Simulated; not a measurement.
# BAs (F-43m): modes against uniaxial strain along [001]

Aim: how do the optical modes of BAs (F-43m) shift and split under this strain?

Calculated with an electronic-structure code; DFT PBE, scalar-relativistic, plane waves, PAW; PAW set soft_1.

### Step 1. The structure

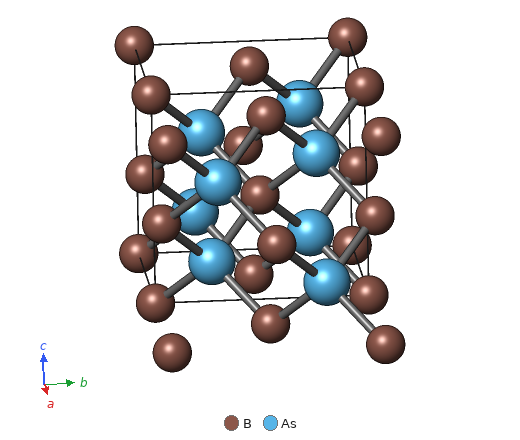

The cell as given, slightly off an axis (boron brown, arsenic blue). 2×1×1 cells are drawn. This picture shows the conventional cell, with its axes. Bonds to atoms that aren't drawn are left out. Some periodic images of atoms are drawn too.

### Step 2. Relaxation

The cell and atoms are relaxed, since residual forces and stress would shift the frequencies.

Input file input.yaml:

```yaml
crystal:
  lattice:
    - [0.0, 2.3885, 2.3885]
    - [2.3885, 0.0, 2.3885]
    - [2.3885, 2.3885, 0.0]
  atoms:
    - { symbol: B, position: [0.0, 0.0, 0.0] }
    - { symbol: As, position: [0.75, 0.75, 0.75] }
kpoints:
  mp_grid: { grid: [10, 10, 10] }
hamiltonian:
  xc: pbe
  pseudopotentials: { kind: paw, paw: { folder: soft_1 } }
scf:
  occupations: { method: gaussian, width: 0.02 }
output:
  forces: true
  stress: true
  eigenvalues: true
  write_density: true
  write_potential: true
  elf: true
  volumetric_format: npy
relax:
  adjacent_minimum: "off"
  f_tol: 0.005
  max_steps: 80
  cell: { stress_tol: 0.05 }
```

On the command line:

```bash
$ dft run input.yaml --threads 4 --pin off --max-ram 10240MiB --backend cpu --events-out ev --progress --plain --runs-dir out
```

Numbers of over 12 decimals in the logs are rounded to 6 here.

What it wrote:

```text
Engine: dft, aarch64-unknown-linux-gnu
Pseudopotentials: kind: paw
Pseudopotential: B, paw, valence charge 3, recommended cutoff 420 eV (normal), soft_1/B.paw
Pseudopotential: As, paw, valence charge 15, recommended cutoff 420 eV (normal), soft_1/As.paw
Functional definition: PBE
  parameter kappa = 0.804
  parameter beta = 0.066725
  exchange = pbe_x(kappa = kappa, mu = beta*pi^2/3)
  correlation = pbe_c(beta = beta)
Crystal: 2 atoms, lattice volume = 27.252 Å³
Basis set: ecut = 420 eV, 531 PW (Γ), exchange–correlation on 48×48×48 points (8 copies of the dense FFT grid, shifted against one another)
Bands: 13, of which v1, the nominal top of the filled ones, is band 9 counted from 1 (8 counted from 0)
Symmetry: 24 space group operations
Space group: F-43m (ITA 216), of the structure as read, at distance tolerance 3.0e-5 Å
k-points: 47 of 1000 (time reversal used)
Non-local potential: B, projectors of the file, l = 0: 2, l = 1: 2, l = 2: 1
Non-local potential: As, projectors of the file, l = 0: 2, l = 1: 2, l = 2: 3, l = 3: 1
PAW form: soft (Blöchl's): semilocal exchange-correlation on the pseudo side does not see the compensation charge
PAW one-centre angular grid: B, 110 points (default); XC on 64 Gauss nodes
PAW one-centre angular grid: As, 590 points (default); XC on 64 Gauss nodes
Initial density: superposition of atomic densities (chi_scale 0.1, normalization cell, long waves kept (reshape's long-wave potential 0.00 eV rms))
Initial wavefunctions: pseudopotential atomic-orbital guess
Functional: x = pbe(κ = 0.804, μ = 0.219515), c = pbe(β = 0.066725)
SCF iter   1: F=—  HF=-5012.743948 eV  |F-HF|=—  |Δ(HF+E_count)|=         —  Δρ=7.79e-2  dr2=2.15e0  ethr=3.10e-3  ⟨swp⟩=5.7  Hψ=3449  notcnv=0
preconditioner: auto → none  [insulator: Δε(μ)=1.741 eV  Ē_g=12.442 eV  σ=0.020 eV  W_gap=1.00  n_scr=8 (ndim 8)  ℏωp=20.1 eV  f_vac=0.000  D(μ)=0.00/eV (n_scr^D=0)  ε∞_Penn≈3.6]
SCF iter   2: F=—  HF=-5012.138143 eV  |F-HF|=—  |Δ(HF+E_count)|=   6.06e-1  Δρ=2.58e-2  dr2=1.57e-1  ethr=3.10e-3  ⟨swp⟩=3.0  Hψ=1421  notcnv=0
SCF iter   3: F=—  HF=-5012.107638 eV  |F-HF|=—  |Δ(HF+E_count)|=   3.05e-2  Δρ=1.12e-2  dr2=2.31e-2  ethr=8.70e-4  ⟨swp⟩=2.6  Hψ=1077  notcnv=0
SCF iter   4: F=—  HF=-5012.107522 eV  |F-HF|=—  |Δ(HF+E_count)|=   1.16e-4  Δρ=4.58e-3  dr2=4.49e-3  ethr=1.28e-4  ⟨swp⟩=3.0  Hψ=1091  notcnv=0
SCF iter   5: F=—  HF=-5012.106737 eV  |F-HF|=—  |Δ(HF+E_count)|=   7.85e-4  Δρ=1.01e-3  dr2=2.06e-4  ethr=2.50e-5  ⟨swp⟩=3.0  Hψ=1219  notcnv=0
SCF iter   6: F=—  HF=-5012.106752 eV  |F-HF|=—  |Δ(HF+E_count)|=   1.53e-5  Δρ=1.26e-4  dr2=2.99e-6  ethr=1.15e-6  ⟨swp⟩=2.9  Hψ=1059  notcnv=0
SCF iter   7: F=—  HF=-5012.106754 eV  |F-HF|=—  |Δ(HF+E_count)|=   1.84e-6  Δρ=7.80e-6  dr2=1.19e-8  ethr=5.56e-10  ⟨swp⟩=6.6  Hψ=3885  notcnv=0
SCF iter   8: F=-5012.106754 eV  HF=-5012.106754 eV  |F-HF|=9.09e-12  |Δ(HF+E_count)|=   2.23e-8  Δρ=4.75e-7  dr2=5.76e-11  ethr=6.63e-11  ⟨swp⟩=4.9  Hψ=3010  notcnv=0
SCF 1 converged in 8 iterations: F = -5012.106754 eV  dr2 = 5.76e-11
  greatest PAW one-centre occupation: 0.999 electrons in one spin orbital (limit 2), on the As atom at site 1 (counted from 0), in its partial waves of l = 2
relax step   1: F+E_penalty+E_count = -5012.10675410 eV  Δ(F+E_penalty+E_count) = +0.000e0 eV  max|allowed force component| = 2.515e-16 eV/Å  Δτ_max = 0.0000 Å  P = +2.769 GPa  Ω = 27.252 Å³  (8 SCF iters, dr2 threshold 1.00e-7 eV, accepted)
Crystal: 2 atoms, lattice volume = 27.650 Å³
Basis set: ecut = 420 eV, 537 PW (Γ), exchange–correlation on 48×48×48 points (8 copies of the dense FFT grid, shifted against one another)
Initial density: handed on by an earlier stage of this run
Initial wavefunctions: those handed on with the density
iter 1 solved again at ethr=1.13e-5 eV; its pass at ethr=3.10e-3 eV (dr2=2.03e-3 eV) is discarded
SCF iter   1: F=—  HF=-5012.111496 eV  |F-HF|=—  |Δ(HF+E_count)|=         —  Δρ=2.21e-3  dr2=2.02e-3  ethr=1.13e-5  ⟨swp⟩=1.8  Hψ=3923  notcnv=0
preconditioner: auto → none  [insulator: Δε(μ)=1.187 eV  Ē_g=12.298 eV  σ=0.020 eV  W_gap=1.00  n_scr=8 (ndim 8)  ℏωp=20.0 eV  f_vac=0.002  D(μ)=0.00/eV (n_scr^D=0)  ε∞_Penn≈3.6]
SCF iter   2: F=—  HF=-5012.110908 eV  |F-HF|=—  |Δ(HF+E_count)|=   5.88e-4  Δρ=5.18e-4  dr2=9.60e-5  ethr=1.12e-5  ⟨swp⟩=2.0  Hψ=948  notcnv=0
SCF iter   3: F=—  HF=-5012.110890 eV  |F-HF|=—  |Δ(HF+E_count)|=   1.85e-5  Δρ=1.96e-4  dr2=1.25e-5  ethr=5.33e-7  ⟨swp⟩=2.6  Hψ=967  notcnv=0
SCF iter   4: F=—  HF=-5012.110892 eV  |F-HF|=—  |Δ(HF+E_count)|=   2.39e-6  Δρ=6.15e-5  dr2=1.36e-6  ethr=6.97e-8  ⟨swp⟩=2.2  Hψ=1042  notcnv=0
SCF iter   5: F=-5012.110892 eV  HF=-5012.110892 eV  |F-HF|=5.34e-8  |Δ(HF+E_count)|=   2.18e-7  Δρ=1.39e-5  dr2=4.36e-8  ethr=1.11e-9  ⟨swp⟩=8.9  Hψ=4246  notcnv=0
SCF 2 converged in 5 iterations: F = -5012.110892 eV  dr2 = 4.36e-8
  Residual-converged pass: ⟨swp⟩=1.0  Hψ=800  notcnv=0  max |occ|·‖R‖ = 7.1e-9 eV (tolerance 1.0e-8 eV)  dr2=4.36e-8  dr2_onsite=8.37e-9  max |Δocc| = 0.0e0
relax step   2: F+E_penalty+E_count = -5012.11089219 eV  Δ(F+E_penalty+E_count) = -4.138e-3 eV  max|allowed force component| = 2.024e-17 eV/Å  Δτ_max = 0.0000 Å  P = +0.751 GPa  Ω = 27.650 Å³  energy of the carried Pulay correction = -2.022e-4 eV  (5 SCF iters, dr2 threshold 2.00e-7 eV, accepted)
Crystal: 2 atoms, lattice volume = 27.801 Å³
iter 1 solved again at ethr=1.58e-6 eV; its pass at ethr=3.10e-3 eV (dr2=2.84e-4 eV) is discarded
SCF iter   1: F=—  HF=-5012.111263 eV  |F-HF|=—  |Δ(HF+E_count)|=         —  Δρ=8.19e-4  dr2=2.82e-4  ethr=1.58e-6  ⟨swp⟩=2.0  Hψ=3842  notcnv=0
preconditioner: auto → none  [insulator: Δε(μ)=1.200 eV  Ē_g=12.254 eV  σ=0.020 eV  W_gap=1.00  n_scr=8 (ndim 8)  ℏωp=19.9 eV  f_vac=0.002  D(μ)=0.00/eV (n_scr^D=0)  ε∞_Penn≈3.6]
SCF iter   2: F=—  HF=-5012.111183 eV  |F-HF|=—  |Δ(HF+E_count)|=   8.01e-5  Δρ=1.97e-4  dr2=1.41e-5  ethr=1.57e-6  ⟨swp⟩=2.0  Hψ=783  notcnv=0
SCF iter   3: F=—  HF=-5012.111180 eV  |F-HF|=—  |Δ(HF+E_count)|=   3.56e-6  Δρ=7.54e-5  dr2=1.87e-6  ethr=7.81e-8  ⟨swp⟩=2.6  Hψ=960  notcnv=0
SCF iter   4: F=—  HF=-5012.111180 eV  |F-HF|=—  |Δ(HF+E_count)|=   4.51e-7  Δρ=2.44e-5  dr2=2.16e-7  ethr=1.04e-8  ⟨swp⟩=2.4  Hψ=1048  notcnv=0
SCF iter   5: F=-5012.111180 eV  HF=-5012.111180 eV  |F-HF|=9.05e-9  |Δ(HF+E_count)|=   4.41e-8  Δρ=5.62e-6  dr2=7.30e-9  ethr=1.11e-9  ⟨swp⟩=8.0  Hψ=3668  notcnv=0
SCF 3 converged in 5 iterations: F = -5012.111180 eV  dr2 = 7.30e-9
relax step   3: F+E_penalty+E_count = -5012.11118016 eV  Δ(F+E_penalty+E_count) = -2.880e-4 eV  max|allowed force component| = 7.112e-17 eV/Å  Δτ_max = 0.0000 Å  P = +0.023 GPa  Ω = 27.801 Å³  energy of the carried Pulay correction = -2.782e-4 eV  (5 SCF iters, dr2 threshold 2.00e-7 eV, accepted)
Initial wavefunctions: pseudopotential atomic-orbital guess (no wavefunctions were taken with the density)
iter 1 solved again at ethr=4.14e-8 eV; its pass at ethr=3.10e-3 eV (dr2=7.45e-6 eV) is discarded
SCF iter   1: F=—  HF=-5012.111476 eV  |F-HF|=—  |Δ(HF+E_count)|=         —  Δρ=3.63e-5  dr2=5.49e-8  ethr=4.14e-8  ⟨swp⟩=3.0  Hψ=5128  notcnv=0
preconditioner: auto → none  [insulator: Δε(μ)=1.204 eV  Ē_g=12.253 eV  σ=0.020 eV  W_gap=1.00  n_scr=8 (ndim 8)  ℏωp=19.9 eV  f_vac=0.001  D(μ)=0.00/eV (n_scr^D=0)  ε∞_Penn≈3.6]
SCF iter   2: F=—  HF=-5012.111476 eV  |F-HF|=—  |Δ(HF+E_count)|=   6.33e-7  Δρ=1.89e-5  dr2=1.69e-8  ethr=3.05e-10  ⟨swp⟩=2.0  Hψ=1033  notcnv=0
SCF iter   3: F=—  HF=-5012.111476 eV  |F-HF|=—  |Δ(HF+E_count)|=   7.05e-8  Δρ=4.11e-6  dr2=2.45e-9  ethr=9.37e-11  ⟨swp⟩=2.0  Hψ=799  notcnv=0
SCF iter   4: F=—  HF=-5012.111476 eV  |F-HF|=—  |Δ(HF+E_count)|=   1.89e-9  Δρ=6.56e-7  dr2=4.68e-11  ethr=1.36e-11  ⟨swp⟩=2.0  Hψ=1027  notcnv=0
SCF iter   5: F=-5012.111476 eV  HF=-5012.111476 eV  |F-HF|=5.46e-12  |Δ(HF+E_count)|=  1.06e-10  Δρ=1.30e-7  dr2=1.85e-12  ethr=1.00e-12  ⟨swp⟩=5.0  Hψ=2243  notcnv=0
SCF 4 converged in 5 iterations: F = -5012.111476 eV  dr2 = 1.85e-12
relax step   4: F+E_penalty+E_count = -5012.11147593 eV  Δ(F+E_penalty+E_count) = -2.958e-4 eV  max|allowed force component| = 4.973e-17 eV/Å  Δτ_max = 0.0000 Å  P = +0.038 GPa  Ω = 27.801 Å³  stress off target by 3.82e-2 GPa  SCF on the basis re-selected at this cell (its energy is not comparable with the rows above)  (5 SCF iters)
basis re-selected at this cell: Δ(F+E_penalty+E_count) = -2.958e-4 eV, ΔP = +0.015 GPa vs the last step (what re-selecting the basis moved, of the pressure what is left beyond the Pulay correction that the steps carried, after the strain that the cell walked since its last selection, with what the two solves' SCF thresholds leave and, on support functions, any second-order correction that the steps lacked; it is no m [...]
SCF converged after 5 iterations
Free energy (F): -5012.111476 eV
Harris-Foulkes:  -5012.111476 eV  (|F-HF|=5.46e-12)
Internal energy: -5012.111476 eV  (E = F + TS)
E sigma→0 (E₀):  -5012.111476 eV
Fermi energy:    10.995227 eV
--- Per-component energies (eV) ---
  E_band       = -222.662040
  E_kinetic    = 146.038039
  E_local      = -1972.222318  (includes V_loc(G=0)·N_el)
  E_nonlocal   = -384.212829
  E_hartree    = 1108.102324
  E_xc         = -103.049131
  E_vxc        = -112.241295  (∫ρ·V_xc dr)
  E_paw        = -2092.422568  (= ΣΔE_a)
  E_vpaw       = -116.228323  (= ΣTr[D̂ρ^β])
  E_aug_tail   = -0.000005  (compensation charges beyond the density's cutoff)
  E_ewald      = -1714.344987
  E_smearing   = -0.000000  (= −TS)
  E_closure    = 0.000000  (closes the sum)
  Σ components = -5012.111476   (vs F -5012.111476, Δ=0.00e0)
--- Forces (eV/Å), atoms counted from 1 ---
  atom   1  B     -0.00000000    -0.00000000     0.00000000
  atom   2  As     0.00000000     0.00000000     0.00000000
  max |Σ_I F_I| component: 1.04e-16 eV/Å
--- Stress (GPa, compression-positive) ---
        0.038236      -0.000000       0.000000
       -0.000000       0.038236       0.000000
       -0.000000       0.000000       0.038236
  P = ⅓ Tr σ = 0.0382 GPa (0.382 kbar)
--- Band table (eV; the first three rows and the last of 47) ---
  k-point 0: bands = [... 5 lower, -4.8277, 10.3932, 10.3932, 10.3932, 13.6481, 13.6481, 13.6481, 14.8107]
  k-point 1: bands = [... 5 lower, -4.6666, 9.0096, 10.0989, 10.0989, 13.7484, 14.0370, 14.0370, 15.7355]
  k-point 2: bands = [... 5 lower, -4.1919, 6.6790, 9.5360, 9.5360, 13.5011, 14.7448, 14.7448, 17.4083]
  k-point 46: bands = [... 5 lower, -0.6183, 2.3775, 5.1575, 5.4088, 14.9153, 15.1999, 18.1040, 18.2402]
--- Relaxed structure (3 steps of the walk, 3 accepted, 1 SCFs on fresh bases) ---
  F+E_penalty+E_count = -5012.11147593 eV   max|allowed force component| = 4.973e-17 eV/Å   (the final SCF, on the basis selected at the relaxed cell)
  cell:  # Å, volume = 27.8012 Å³
    - [0, 2.404425, 2.404425]
    - [2.404425, 0, 2.404425]
    - [2.404425, 2.404425, 0]
  atoms:
    - { symbol: B, position: [0, 0, 0] }
    - { symbol: As, position: [0.75, 0.75, 0.75] }
```

Elapsed: 2.1 s, on 4 threads of Arm Neoverse V2, shared host; peak memory 0.32 GiB; 7.2 s of CPU time.

Relaxation path:

```csv
step,energy less that of the first step (eV),largest force component (eV/Å),pressure (GPa),volume (Å³)
1,0.0000,0.0000,2.77,27.25
2,-0.0041,0.0000,0.75,27.65
3,-0.0044,0.0000,0.02,27.80
4*,-0.0047,0.0000,0.04,27.80
```

Relaxation steps marked * repeat the geometry before them on a plane-wave basis chosen anew for their cell, so energy and pressure can jump there.

Forces are held to the 24 operations that the run works with; a distortion that breaks them can't arise in this run.

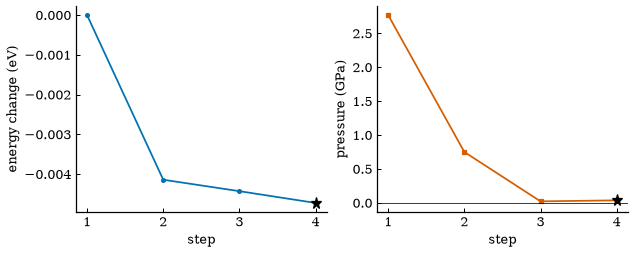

Energy and pressure along the relaxation. Stars mark steps on a basis chosen anew.

```csv
"conventional cell, symmetrised",before,after,change
a (Å),4.777,4.809,+0.7 %
b (Å),4.777,4.809,+0.7 %
c (Å),4.777,4.809,+0.7 %
volume (Å³/atom),13.63,13.90,+2.0 %
```

Final coordinates:

```xyz
2
Lattice="0.0000 2.4044 2.4044 2.4044 0.0000 2.4044 2.4044 2.4044 0.0000" Properties=species:S:1:pos:R:3 pbc="T T T"
B     0.0000    0.0000    0.0000
As    3.6066    3.6066    3.6066
```

This step gave:

```
pressure          : 0.03824 GPa
gap on the k-mesh : 1.204 eV
volume per atom   : 13.90 Å³
```

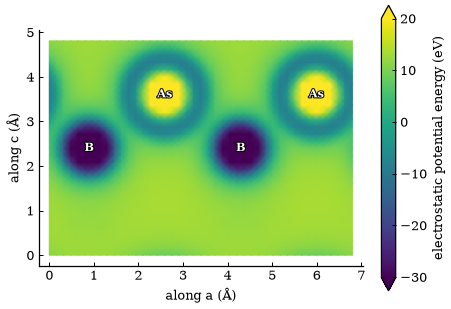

Electrostatic potential energy in the ac plane of a cell with a along [110], b along [-110] and c along [001] of the cube at fractional y = 0.500, with atoms of B and As within 0.2 Å of it. With pseudopotentials it is smooth inside the atoms' cores, unlike the true potential. The map starts off the cell's origin, so that atoms lie inside it.

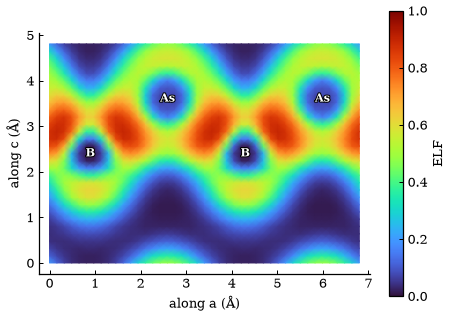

ELF in the ac plane of a cell with a along [110], b along [-110] and c along [001] of the cube at fractional y = 0.500, with atoms of B and As within 0.2 Å of it. It is the smooth field of the valence electrons, not physical close to the nuclei. The map starts off the cell's origin, so that atoms lie inside it.

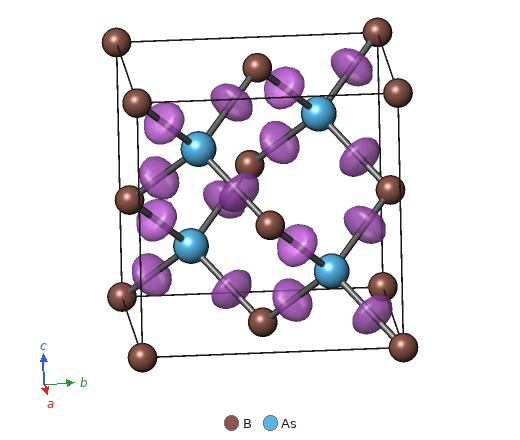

Surface of ELF = 0.82. Bonds to atoms that aren't drawn are left out.

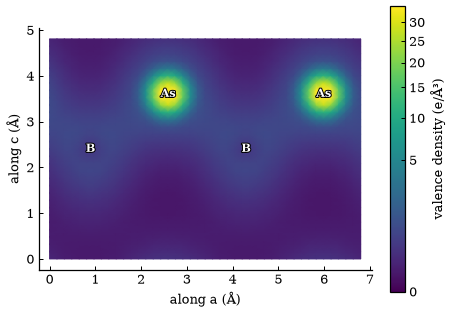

Valence density in the ac plane of a cell with a along [110], b along [-110] and c along [001] of the cube at fractional y = 0.500, with atoms of B and As within 0.2 Å of it. It is the smooth field of the valence electrons, not physical close to the nuclei. The map starts off the cell's origin, so that atoms lie inside it. The colour scale is stretched toward low values.

In this step the volume went from 13.63 to 13.90 Å³/atom.

### Step 3. Tight relaxation

Phonons need small forces and stress, so the relaxation is finished with tight tolerances on 12×12×12 k points.

Input file input.yaml:

```yaml
crystal:
  lattice:
    - [0.0, 2.4044247869, 2.4044247869]
    - [2.4044247869, 0.0, 2.4044247869]
    - [2.4044247869, 2.4044247869, 0.0]
  atoms:
    - { symbol: B, position: [0.0, 0.0, 0.0] }
    - { symbol: As, position: [0.75, 0.75, 0.75] }
kpoints:
  mp_grid: { grid: [12, 12, 12] }
hamiltonian:
  xc: pbe
  pseudopotentials: { kind: paw, paw: { folder: soft_1 } }
scf:
  occupations: { method: fixed }
output:
  forces: true
  stress: true
  eigenvalues: true
relax:
  adjacent_minimum: "off"
  f_tol: 0.001
  max_steps: 60
  cell: { stress_tol: 0.01 }
```

What it wrote:

```text
[...]
Crystal: 2 atoms, lattice volume = 27.801 Å³
Basis set: ecut = 420 eV, 537 PW (Γ), exchange–correlation on 48×48×48 points (8 copies of the dense FFT grid, shifted against one another)
Bands: 13, of which v1, the nominal top of the filled ones, is band 9 counted from 1 (8 counted from 0)
Symmetry: 24 space group operations
[...]
k-points: 72 of 1728 (time reversal used)
[...]
k-point 71: bands = [... 5 lower, -0.6068, 2.4289, 5.0302, 5.3202, 15.6488, 16.2166, 17.1596, 17.3075]
--- Relaxed structure (3 steps of the walk, 3 accepted, 1 SCFs on fresh bases) ---
[...]
cell:  # Å, volume = 27.8095 Å³
    - [0, 2.404664, 2.404664]
    - [2.404664, 0, 2.404664]
    - [2.404664, 2.404664, 0]
  atoms:
    - { symbol: B, position: [0, 0, 0] }
    - { symbol: As, position: [0.75, 0.75, 0.75] }
[key lines of the parts left out:]
SCF converged after 5 iterations
Free energy (F): -5012.111814 eV
Fermi energy:    10.388452 eV
P = ⅓ Tr σ = -0.0001 GPa (-0.001 kbar)
```

Elapsed: 2.5 s, on 4 threads; peak memory 0.33 GiB; 8.9 s of CPU time.

Little changed from the start: no atom moved by 0.005 Å and no cell edge by 0.1 %.

This step gave:

- pressure: -5.96e-5 GPa
- gap on the k-mesh: 1.213 eV

The forces vanish by symmetry and the pressure is 0.000 GPa, within the tolerances set. The cell now holds 13.90 Å³/atom.

[end of part 1 of 3]

[Logs are printed without paths, hosts, clocks, repeated set-up lines and the standing remarks that a program may print on its own settings, such as how far it seeks lower states.]

[Hosts, paths, dates, database ids (printed as entryN), source tags and the programs' standing remarks are cut or masked in the printed files.]
